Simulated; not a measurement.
# The self-interstitial N_i (6-fold void) in AlN (P6_3mc) at charge −2

One charge state (−2) of a self-interstitial in AlN (P6_3mc), run in a cell of 72 host atoms with 1 N put in.

Program: an electronic-structure code. Level of theory: plane-wave PAW DFT, r2SCAN and PBEsol; relaxation and single points of a defect supercell at fixed charge in a uniform background. Results are calculated unless marked as measured.

## 1. The structure

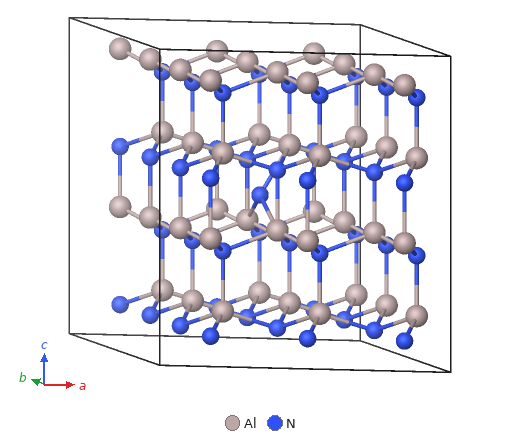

Start, viewed slightly off an axis; aluminium light grey, nitrogen blue. Some periodic images of atoms are drawn too.

The cell holds 73 atoms: 36 Al and 37 N. Cell: a = 9.320 Å, b = 9.320 Å, c = 9.956 Å, α = 90.0°, β = 90.0°, γ = 120.0°. It derives from AlN (space group P6_3mc). Nearest the centre at fractional (0.768, 0.717, 0.095): N73 at 0.00 Å, N71 at 1.82 Å, Al65 at 1.82 Å, Al62 at 1.82 Å, N60 at 1.82 Å, Al70 at 1.82 Å, N68 at 1.82 Å, N39 at 2.78 Å. The cell carries charge −2.

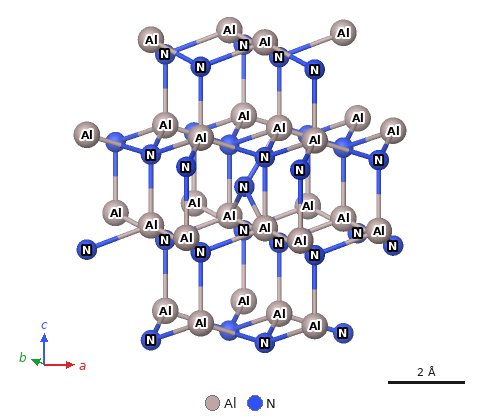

The atoms within 5 Å of the centre.

Structure file:

```xyz
73
Lattice="9.3196 0.0000 0.0000 -4.6598 8.0710 0.0000 0.0000 0.0000 9.9565" Properties=species:S:1:pos:R:3 pbc="T T T"
Al    1.5533    0.8968    2.4852
Al    0.0000    1.7936    4.9743
N     1.5533    0.8968    4.3848
N     0.0000    1.7936    1.8957
Al    1.5533    0.8968    7.4634
Al    0.0000    1.7936    9.9525
N     1.5533    0.8968    9.3631
N     0.0000    1.7936    6.8739
Al    0.0000    3.5871    2.4852
Al   -1.5533    4.4839    4.9743
N     0.0000    3.5871    4.3848
N    -1.5533    4.4839    1.8957
Al    0.0000    3.5871    7.4634
Al   -1.5533    4.4839    9.9525
N     0.0000    3.5871    9.3631
N    -1.5533    4.4839    6.8739
Al   -1.5533    6.2774    2.4852
Al   -3.1065    7.1742    4.9743
N    -1.5533    6.2774    4.3848
N    -3.1065    7.1742    1.8957
Al   -1.5533    6.2774    7.4634
Al   -3.1065    7.1742    9.9525
N    -1.5533    6.2774    9.3631
N    -3.1065    7.1742    6.8739
Al    4.6598    0.8968    2.4852
Al    3.1065    1.7936    4.9743
N     4.6598    0.8968    4.3848
N     3.1065    1.7936    1.8957
Al    4.6598    0.8968    7.4634
Al    3.1065    1.7936    9.9525
N     4.6598    0.8968    9.3631
N     3.1065    1.7936    6.8739
Al    3.1065    3.5871    2.4852
Al    1.5533    4.4839    4.9743
N     3.1065    3.5871    4.3848
N     1.5533    4.4839    1.8957
Al    3.1065    3.5871    7.4634
Al    1.5533    4.4839    9.9525
N     3.1065    3.5871    9.3631
N     1.5533    4.4839    6.8739
Al    1.5533    6.2774    2.4852
Al    0.0000    7.1742    4.9743
N     1.5533    6.2774    4.3848
N     0.0000    7.1742    1.8957
Al    1.5533    6.2774    7.4634
Al    0.0000    7.1742    9.9525
N     1.5533    6.2774    9.3631
N     0.0000    7.1742    6.8739
Al    7.7663    0.8968    2.4852
Al    6.2130    1.7936    4.9743
N     7.7663    0.8968    4.3848
N     6.2130    1.7936    1.8957
Al    7.7663    0.8968    7.4634
Al    6.2130    1.7936    9.9525
N     7.7663    0.8968    9.3631
N     6.2130    1.7936    6.8739
Al    6.2130    3.5871    2.4852
Al    4.6598    4.4839    4.9743
N     6.2130    3.5871    4.3848
N     4.6598    4.4839    1.8957
Al    6.2130    3.5871    7.4634
Al    4.6598    4.4839    9.9525
N     6.2130    3.5871    9.3631
N     4.6598    4.4839    6.8739
Al    4.6598    6.2774    2.4852
Al    3.1065    7.1742    4.9743
N     4.6598    6.2774    4.3848
N     3.1065    7.1742    1.8957
Al    4.6598    6.2774    7.4634
Al    3.1065    7.1742    9.9525
N     4.6598    6.2774    9.3631
N     3.1065    7.1742    6.8739
N     3.8169    5.7908    0.9459
```

The host's dielectric constants go in as inputs: (4.49, 4.49, 4.72) for the electrons alone, (8.15, 8.15, 9.65) with the ions, computed on the host (DFPT, PBEsol, on the r2SCAN cell), and a cell off the functional's own equilibrium shifts the ionic part.

The cell's shortest repeat is 9.3 Å.

Spin is on, and the cell's moment is fixed at 1 μB.

## 2. Relaxing the atoms, r2SCAN

Random displacements of about 0.05 Å break the site symmetry at the start, so that the relaxation can reach a distorted minimum if there is one. Forces are taken at one point at (¼, ¼, ¼). The cell holds 2 electrons more than the neutral one, with a uniform background that keeps it neutral on the whole. The electron count is odd, so at least one spin is unpaired; this run locks the moment at 1 μB.

qm2_M1.relax/input.yaml

```yaml
crystal:
  lattice:
    - [3.10652185, 3.0e-08, 0.0]
    - [-1.55326095, 2.69032682, 0.0]
    - [0.0, 0.0, 4.97823886]
  atoms:
    - { symbol: Al, position: [0.66666667, 0.33333333, 0.49920333] }
    - { symbol: Al, position: [0.33333333, 0.66666667, 0.99920333] }
    - { symbol: "N", position: [0.66666667, 0.33333333, 0.88079667] }
    - { symbol: "N", position: [0.33333333, 0.66666667, 0.38079667] }
  supercell: [3, 3, 2]
  defects:
    - { interstitial: { symbol: "N", position: [0.768304, 0.717485, 0.095] } }
total_charge: -2
basis:
  ecutwfc: 500
  xc_grid: 2
hamiltonian:
  xc: r2scan
  pseudopotentials: { kind: paw, paw: { folder: soft_1 } }
kpoints:
  mp_grid: { grid: [1, 1, 1], shift: [0.25, 0.25, 0.25] }
magnetization:
  spin_polarized: true
  initial_magnetization: 1
  spin_locking: { lock_magnetization: hard }
scf:
  occupations: { method: fixed }
  max_iter: 80
output:
  forces: true
  charged_corrections: { epsilon: [4.49, 4.49, 4.72], static_epsilon: [8.15, 8.15, 9.65] }
relax:
  f_tol: 0.02
  max_steps: 80
  random_displacement: { amplitude: 0.05, seed: 4079 }
checkpoint:
  write: "../qm2_M1.relax.run"
  compress: false
  write_wavefunctions: true
  write_every: 100000
```

Run with:

```bash
> dft run input.yaml --threads 4 --pin off --max-ram 15073MiB --backend cpu --events-out ev --progress --plain --runs-dir out
```

Numbers of over 12 decimals in the logs are rounded to 6 here.

The log of the run:

```text
[... repeated set-up lines and file paths are left out, and long positions are rounded to six places ...]
Warning: This run holds its total moment fixed (magnetization.spin_locking.lock_magnetization: hard) and mixes its density by anderson or broyden (scf.mixing.algorithm, typed or taken by auto). [...]
Engine: dft, aarch64-unknown-linux-gnu
Pseudopotentials: kind: paw
Pseudopotential: Al, paw, valence charge 3, recommended cutoff 500 eV (meta_gga), soft_1/Al.paw
Pseudopotential: N, paw, valence charge 5, recommended cutoff 500 eV (meta_gga), soft_1/N.paw
Functional definition: r2SCAN
  parameter k0 = 0.174
  parameter k1 = 0.065
  parameter a1 = 4.9479
  exchange = r2scan_x(k0 = k0, k1 = k1, a1 = a1)
  correlation = r2scan_c
Crystal: 73 atoms, lattice volume = 748.907 Å³
Basis set: ecut = 500 eV, 18913 PW (Γ), exchange–correlation on 144×144×150 points (8 copies of the dense FFT grid, shifted against one another)
Bands: 221, of which v1, the nominal top of the filled ones, is band 148 counted from 1 (147 counted from 0)
Symmetry: 1 space group operations
k-points: 1
Non-local potential: Al, projectors of the file, l = 0: 2, l = 1: 2, l = 2: 1
Non-local potential: N, projectors of the file, l = 0: 2, l = 1: 2, l = 2: 1
PAW form: soft (Blöchl's): semilocal exchange-correlation on the pseudo side does not see the compensation charge
PAW frozen core: Al, regenerated for the run's functional (the file was generated under x = pbe(κ = 0.804, μ = 0.219515), c = pbe(β = 0.066725))
PAW frozen core: N, regenerated for the run's functional (the file was generated under x = pbe(κ = 0.804, μ = 0.219515), c = pbe(β = 0.066725))
PAW one-centre angular grid: Al, 302 points (default); XC on 160 Gauss nodes
PAW one-centre angular grid: N, 302 points (default); XC on 160 Gauss nodes
Initial density: superposition of atomic densities (chi_scale 0.1, normalization cell, long waves kept (reshape's long-wave potential 0.20 eV rms))
Starting moments: Σ|m| = 1 μB on 73 of 73 sites
Initial wavefunctions: pseudopotential atomic-orbital guess
Functional: x = r2scan, c = r2scan; τ floored in thin density (d = 2e-4 eV/Å³)
SCF iter   1: F=—  HF=-33808.567704 eV  |F-HF|=—  |Δ(HF+E_count)|=         —  Δρ=6.62e-2 (↑6.62e-2 ↓6.50e-2)  dr2=1.59e2  dr2_τ=4.91e0  dr2_m=3.95e-1  M=1.000 μB ∫|m|=1.012 μB  β_m=1.20  ethr=3.10e-3  ⟨swp⟩=6.0  Hψ=1512  notcnv=0  defer=136
preconditioner: auto → Resta (q_TF=auto, 2.336 Å⁻¹)  ε∞=3.3  [insulator: Δε(μ)=0.697 eV  Ē_g=15.208 eV  n_scr=162 (ndim 8)  ℏωp=23.3 eV  f_vac=0.000  ε∞_Penn≈3.3]
spin=Collinear: Resta preconditioning applied to the charge; magnetization (m = ρ↑ − ρ↓) channel mixes plain (no charge-response kernel on spin).
SCF iter   2: F=—  HF=-33778.942444 eV  |F-HF|=—  |Δ(HF+E_count)|=    2.96e1  Δρ=3.41e-2 (↑3.41e-2 ↓3.41e-2)  dr2=4.26e1  dr2_τ=3.63e-1  dr2_m=1.07e-2  M=1.000 μB ∫|m|=1.124 μB  β_m=1.20  ethr=3.10e-3  ⟨swp⟩=3.0  Hψ=770  notcnv=0  defer=141  κ⁻¹=1.0e0(r=1)
SCF iter   3: F=—  HF=-33775.565082 eV  |F-HF|=—  |Δ(HF+E_count)|=    3.38e0  Δρ=1.77e-2 (↑1.77e-2 ↓1.76e-2)  dr2=6.23e0  dr2_τ=6.03e-2  dr2_m=1.19e-2  M=1.000 μB ∫|m|=1.214 μB  β_m=1.20  ethr=3.10e-3  ⟨swp⟩=2.0  Hψ=764  notcnv=0  defer=139  κ⁻¹=6.3e-2(r=2)
SCF iter   4: F=—  HF=-33776.082692 eV  |F-HF|=—  |Δ(HF+E_count)|=   5.18e-1  Δρ=1.19e-2 (↑1.18e-2 ↓1.19e-2)  dr2=2.31e0  dr2_τ=3.74e-2  dr2_m=3.42e-3  M=1.000 μB ∫|m|=1.222 μB  β_m=1.20  ethr=2.11e-3  ⟨swp⟩=2.0  Hψ=430  notcnv=0  defer=142  κ⁻¹=2.3e-2(r=3)
SCF iter   5: F=—  HF=-33776.228978 eV  |F-HF|=—  |Δ(HF+E_count)|=   1.46e-1  Δρ=6.22e-3 (↑6.22e-3 ↓6.18e-3)  dr2=5.83e-1  dr2_τ=1.01e-2  dr2_m=2.42e-4  M=1.000 μB ∫|m|=1.214 μB  β_m=1.20  ethr=7.83e-4  ⟨swp⟩=2.0  Hψ=462  notcnv=0  defer=143  κ⁻¹=4.5e-3(r=4)
SCF iter   6: F=—  HF=-33776.282003 eV  |F-HF|=—  |Δ(HF+E_count)|=   5.30e-2  Δρ=1.00e-3 (↑9.31e-4 ↓1.00e-3)  dr2=1.50e-2  dr2_τ=3.32e-4  dr2_m=1.19e-4  M=1.000 μB ∫|m|=1.217 μB  β_m=1.20  ethr=1.97e-4  ⟨swp⟩=3.0  Hψ=537  notcnv=0  defer=143  κ⁻¹=2.5e-4(r=5)
SCF iter   7: F=—  HF=-33776.285544 eV  |F-HF|=—  |Δ(HF+E_count)|=   3.54e-3  Δρ=6.66e-4 (↑6.66e-4 ↓6.64e-4)  dr2=6.30e-3  dr2_τ=1.21e-4  dr2_m=3.76e-6  M=1.000 μB ∫|m|=1.220 μB  β_m=1.20  ethr=5.08e-6  ⟨swp⟩=2.0  Hψ=463  notcnv=0  defer=143  κ⁻¹=1.9e-5(r=6)
SCF iter   8: F=—  HF=-33776.286046 eV  |F-HF|=—  |Δ(HF+E_count)|=   5.02e-4  Δρ=1.61e-4 (↑1.60e-4 ↓1.61e-4)  dr2=4.81e-4  dr2_τ=6.88e-6  dr2_m=1.16e-5  M=1.000 μB ∫|m|=1.222 μB  β_m=1.20  ethr=2.14e-6  ⟨swp⟩=2.0  Hψ=705  notcnv=0  defer=143  κ⁻¹=1.9e-6(r=7)
SCF iter   9: F=—  HF=-33776.286242 eV  |F-HF|=—  |Δ(HF+E_count)|=   1.96e-4  Δρ=6.61e-5 (↑6.61e-5 ↓6.19e-5)  dr2=1.05e-4  dr2_τ=1.03e-6  dr2_m=1.60e-6  M=1.000 μB ∫|m|=1.220 μB  β_m=1.20  ethr=1.63e-7  ⟨swp⟩=2.0  Hψ=604  notcnv=0  defer=143  κ⁻¹=7.6e-7(r=8)
SCF iter  10: F=—  HF=-33776.286244 eV  |F-HF|=—  |Δ(HF+E_count)|=   2.00e-6  Δρ=3.30e-5 (↑3.30e-5 ↓3.24e-5)  dr2=2.32e-5  dr2_τ=3.32e-7  dr2_m=2.99e-7  M=1.000 μB ∫|m|=1.220 μB  β_m=1.20  ethr=3.55e-8  ⟨swp⟩=2.5  Hψ=605  notcnv=0  defer=143  κ⁻¹=4.8e-7(r=8)
SCF iter  11: F=-33776.286237 eV  HF=-33776.286238 eV  |F-HF|=7.70e-7  |Δ(HF+E_count)|=   6.48e-6  Δρ=1.45e-5 (↑1.45e-5 ↓1.41e-5)  dr2=2.99e-6  dr2_τ=9.05e-8  dr2_m=9.09e-8  M=1.000 μB ∫|m|=1.220 μB  ethr=3.39e-9  ⟨swp⟩=4.0  Hψ=1043  notcnv=0
SCF 1 converged in 11 iterations: F = -33776.286237 eV  dr2 = 2.99e-6
  greatest PAW one-centre occupation: 0.875 electrons in one spin orbital (limit 2), on the N atom at site 72 (counted from 0), in its partial waves of l = 0
relax step   1: F+E_penalty+E_count = -33776.28623686 eV  Δ(F+E_penalty+E_count) = +0.000e0 eV  max|allowed force component| = 7.894e0 eV/Å  Δτ_max = 0.0000 Å  (11 SCF iters, dr2 threshold 1.00e-5 eV, accepted)
[... the SCF cycles and remarks between the steps are left out from here to the last step ...]
relax step   2: F+E_penalty+E_count = -33782.16017873 eV  Δ(F+E_penalty+E_count) = -5.874e0 eV  max|allowed force component| = 4.386e0 eV/Å  Δτ_max = 0.1902 Å  (8 SCF iters, dr2 threshold 1.00e-4 eV, accepted)
relax step   3: F+E_penalty+E_count = -33784.65486867 eV  Δ(F+E_penalty+E_count) = -2.495e0 eV  max|allowed force component| = 1.650e0 eV/Å  Δτ_max = 0.1949 Å  (7 SCF iters, dr2 threshold 1.00e-4 eV, accepted)
relax step   4: F+E_penalty+E_count = -33785.19803142 eV  Δ(F+E_penalty+E_count) = -5.432e-1 eV  max|allowed force component| = 9.833e-1 eV/Å  Δτ_max = 0.2000 Å  (8 SCF iters, dr2 threshold 1.00e-4 eV, accepted)
[...]
SCF iter   2: F=—  HF=-33785.323688 eV  |F-HF|=—  |Δ(HF+E_count)|=   1.12e-5  Δρ=5.35e-5 (↑5.23e-5 ↓5.35e-5)  dr2=7.70e-5  dr2_τ=2.61e-7  dr2_m=2.46e-7  M=1.000 μB ∫|m|=1.169 μB  β_m=1.20  ethr=4.84e-8  ⟨swp⟩=2.0  Hψ=751  notcnv=0  defer=137  κ⁻¹=1.0e0(r=1)
SCF iter   3: F=—  HF=-33785.323152 eV  |F-HF|=—  |Δ(HF+E_count)|=   5.36e-4  Δρ=3.03e-5 (↑3.00e-5 ↓3.03e-5)  dr2=2.39e-5  dr2_τ=1.11e-7  dr2_m=4.77e-8  M=1.000 μB ∫|m|=1.169 μB  β_m=1.20  ethr=2.61e-8  ⟨swp⟩=2.0  Hψ=419  notcnv=0  defer=137  κ⁻¹=1.1e-1(r=2)
SCF iter   4: F=—  HF=-33785.323149 eV  |F-HF|=—  |Δ(HF+E_count)|=   3.14e-6  Δρ=1.03e-5 (↑1.03e-5 ↓9.21e-6)  dr2=1.78e-6  dr2_τ=1.76e-8  dr2_m=3.01e-8  M=1.000 μB ∫|m|=1.169 μB  β_m=1.20  ethr=8.09e-9  ⟨swp⟩=2.0  Hψ=534  notcnv=0  defer=137  κ⁻¹=5.5e-3(r=3)
SCF iter   5: F=—  HF=-33785.323149 eV  |F-HF|=—  |Δ(HF+E_count)|=   1.87e-7  Δρ=5.06e-6 (↑5.06e-6 ↓4.96e-6)  dr2=4.25e-7  dr2_τ=4.41e-9  dr2_m=9.84e-9  M=1.000 μB ∫|m|=1.169 μB  β_m=1.20  ethr=6.02e-10  ⟨swp⟩=2.0  Hψ=559  notcnv=0  defer=137  κ⁻¹=2.3e-3(r=4)
SCF iter   6: F=—  HF=-33785.323149 eV  |F-HF|=—  |Δ(HF+E_count)|=   9.74e-8  Δρ=2.53e-6 (↑2.50e-6 ↓2.53e-6)  dr2=1.10e-7  dr2_τ=1.15e-9  dr2_m=9.22e-10  M=1.000 μB ∫|m|=1.169 μB  β_m=1.20  ethr=1.44e-10  ⟨swp⟩=2.0  Hψ=528  notcnv=0  defer=137  κ⁻¹=3.2e-4(r=5)
SCF iter   7: F=-33785.323149 eV  HF=-33785.323149 eV  |F-HF|=5.89e-9  |Δ(HF+E_count)|=   3.22e-8  Δρ=7.80e-7 (↑7.80e-7 ↓7.25e-7)  dr2=9.10e-9  dr2_τ=1.58e-10  dr2_m=3.03e-10  M=1.000 μB ∫|m|=1.169 μB  ethr=3.39e-11  ⟨swp⟩=3.0  Hψ=1034  notcnv=0
SCF 11 converged in 7 iterations: F = -33785.323149 eV  dr2 = 9.10e-9
relax step  11: F+E_penalty+E_count = -33785.32314918 eV  Δ(F+E_penalty+E_count) = -2.417e-4 eV  max|allowed force component| = 3.379e-3 eV/Å  Δτ_max = 0.0026 Å  (7 SCF iters, accepted)
NSCF: frozen V_eff on 1 k-points
the band table was solved once a step of the walk had ended and its energy, with any forces and stress, was formed, with the checks that follow a solve (2377 applications of the Hamiltonian). They found nothing against the state; [...]
iter 1 solved again at ethr=3.09e-12 eV; its pass at ethr=3.10e-3 eV (dr2=9.11e-9 eV) is discarded
SCF iter   1: F=—  HF=-33785.323149 eV  |F-HF|=—  |Δ(HF+E_count)|=         —  Δρ=7.80e-7 (↑7.80e-7 ↓7.25e-7)  dr2=9.09e-9  dr2_τ=1.58e-10  dr2_m=3.02e-10  M=1.000 μB ∫|m|=1.169 μB  β_m=1.20  ethr=3.09e-12  ⟨swp⟩=1.0  Hψ=1234  notcnv=0
SCF iter   2: F=-33785.323149 eV  HF=-33785.323149 eV  |F-HF|=3.30e-9  |Δ(HF+E_count)|=   3.69e-9  Δρ=5.34e-7 (↑5.30e-7 ↓5.34e-7)  dr2=4.99e-9  dr2_τ=5.61e-11  dr2_m=1.48e-11  M=1.000 μB ∫|m|=1.169 μB  ethr=3.08e-12  ⟨swp⟩=2.0  Hψ=745  notcnv=0
SCF 12 converged in 2 iterations: F = -33785.323149 eV  dr2 = 4.99e-9
NSCF: frozen V_eff on 1 k-points
the band table was solved once a step of the walk had ended and its energy, with any forces and stress, was formed, with the checks that follow a solve (1611 applications of the Hamiltonian). They found nothing against the state; [...]
SCF converged after 2 iterations
Stability not checked: this state was not tested for a lower state beside it, because the mixer in use, unlike msr1, does not test its closes by its own steps (another_mixer; see scf.mixing.algorithm and scf.lower_state_search)
Magnetization: 1.0000 μB (148.0000 up, 147.0000 down)
Absolute magnetization: 1.1720 μB (∫|ρ↑−ρ↓|, with the PAW one-centre terms)
Spin contamination: 0.0061 ħ² per cell (⟨S²⟩ above its minimum at these occupations)
Per-site moments (μB) at R_I (Å): [(-3.10278149034074e-5, 0.773653), (2.935695988658519e-6, 0.767785), (0.000314448, 0.779420), [... 70 left out ...]
Free energy (F): -33785.323149 eV
Harris-Foulkes:  -33785.323149 eV  (|F-HF|=3.30e-9)
Internal energy: -33785.323149 eV  (E = F + TS)
E sigma→0 (E₀):  -33785.323149 eV
Fermi energy:    8.766991 (↑ 8.754093, ↓ 8.766991) eV
--- Per-component energies (eV) ---
  E_band       = 466.264741
  E_kinetic    = 5859.070928
  E_local      = -7803.736611  (includes V_loc(G=0)·N_el)
  E_nonlocal   = 1613.579366
  E_hartree    = 2919.558868
  E_xc         = -3551.105606
  E_vxc        = -4363.202510  (∫ρ·V_xc dr)
  E_paw        = -21913.402909  (= ΣΔE_a)
  E_vpaw       = -911.604862  (= ΣTr[D̂ρ^β])
  E_aug_tail   = 0.000364  (compensation charges beyond the density's cutoff)
  E_vtau       = 233.040333  (kinetic-family band-sum trace: ∫τ·v_τ [+ j·A + Jᵃ·Aᵃ] dr)
  E_ewald      = -10906.029759
  E_core_change = -3.257789  (= ΣΔE_core)
  E_smearing   = -0.000000  (= −TS)
  E_closure    = 0.000000  (closes the sum)
  E_deformation_potential = -34.775638  (in the stress; not in F)
  Σ components = -33785.323149   (vs F -33785.323149, Δ=0.00e0)
--- Forces (eV/Å), atoms counted from 1 ---
  atom   1  Al     0.00080127     0.00026234     0.00143779
  atom   2  Al    -0.00046952    -0.00009075    -0.00032151
  [... 30 atoms left out ...]
  atom  33  Al     0.00060886     0.00025104     0.00156316
  [... 5 atoms left out ...]
  atom  39  N     -0.00052686    -0.00144984     0.00211830
  [... 7 atoms left out ...]
  atom  47  N     -0.00188389     0.00038772     0.00102172
  [... 12 atoms left out ...]
  atom  60  N     -0.00268227    -0.00017885    -0.00005513
  [... 1 atom left out ...]
  atom  62  Al    -0.00103379     0.00015895     0.00137296
  [... 2 atoms left out ...]
  atom  65  Al    -0.00172514    -0.00090183     0.00035375
  [... 2 atoms left out ...]
  atom  68  N     -0.00186970    -0.00090457     0.00023812
  [... 1 atom left out ...]
  atom  70  Al    -0.00044026     0.00086465     0.00127315
  atom  71  N      0.00039047    -0.00059441    -0.00147949
  [... 1 atom left out ...]
  atom  73  N      0.00108030    -0.00020280     0.00116347
  max |Σ_I F_I| component: 3.87e-2 eV/Å
--- Charged-cell corrections in eV (Makov–Payne, q = -2.000 e, ε = [8.150, 8.150, 9.650]) ---
  F (periodic)     = -33785.323149  (uncorrected; the corrections below are reported, never added to it)
  E_corr1          = +1.051110  (monopole, q²α_M/2ε̄L, of the cell on which ε is isotropic)
  F Makov-Payne    = -33784.272039  (F + E_corr1; no measured alignment; for a localised charge, not one spread in a band: unchecked)
  no potential alignment in this run, which stands beside a crystal: run the host's input off dft write-host-input, and read the two finished runs by dft place-levels (neither reads a slab, a wire or a sheet, whose cell leaves a vacuum)
--- Band table (eV) ---
  k-point 0 ↑: bands = ["-8.8223", "-8.5402", "-8.4627", "-8.3211", [... 213 left out ...] "18.1016", "18.1783", "18.5270", "18.6107"]
  k-point 0 ↓: bands = ["-8.7629", "-8.4622", "-8.3944", "-8.2927", [... 213 left out ...] "18.1257", "18.1990", "18.5392", "18.6185"]
--- Relaxed structure (11 steps of the walk, 10 accepted, 0 SCFs on fresh bases) ---
  F+E_penalty+E_count = -33785.32314918 eV   max|allowed force component| = 3.379e-3 eV/Å
  atoms:
    - { symbol: Al, position: [0.217141, 0.107149, 0.247161] }
    - { symbol: Al, position: [0.114692, 0.225018, 0.503810] }
    [... 30 atoms left out ...]
    - { symbol: Al, position: [0.557111, 0.441948, 0.250920] }
    [... 5 atoms left out ...]
    - { symbol: N, position: [0.551780, 0.429304, 0.928579] }
    [... 7 atoms left out ...]
    - { symbol: N, position: [0.551709, 0.789758, 0.928753] }
    [... 12 atoms left out ...]
    - { symbol: N, position: [0.780053, 0.531449, 0.210938] }
    [... 1 atom left out ...]
    - { symbol: Al, position: [0.772943, 0.553043, 1.006658] }
    [... 2 atoms left out ...]
    - { symbol: Al, position: [0.865126, 0.765927, 0.232299] }
    [... 2 atoms left out ...]
    - { symbol: N, position: [0.780228, 0.914991, 0.211724] }
    [... 1 atom left out ...]
    - { symbol: Al, position: [0.773118, 0.886893, 1.006358] }
    - { symbol: N, position: [0.902556, 0.785030, 0.923501] }
    [... 1 atom left out ...]
    - { symbol: N, position: [0.700837, 0.684191, 0.077021] }
```

Run time: 5.2 min. Hardware: 4 threads of Arm Neoverse V1, shared host; peak memory 2.7 GiB; 21 min of CPU time.

[end of part 1 of 2]

[Logs are printed without paths, hosts, clocks, repeated set-up lines and the standing remarks that a program may print on its own settings, such as how far it seeks lower states.]

[Hosts, paths, dates, database ids (printed as entryN), source tags and the programs' standing remarks are cut or masked in the printed files.]

[A defect's name tells the site on which it was built; relaxed atoms can leave that site.]

[For some hosts the program warned that the k-mesh of the response run may be too coarse for force constants and the static dielectric constant; such warnings are not shown here.]
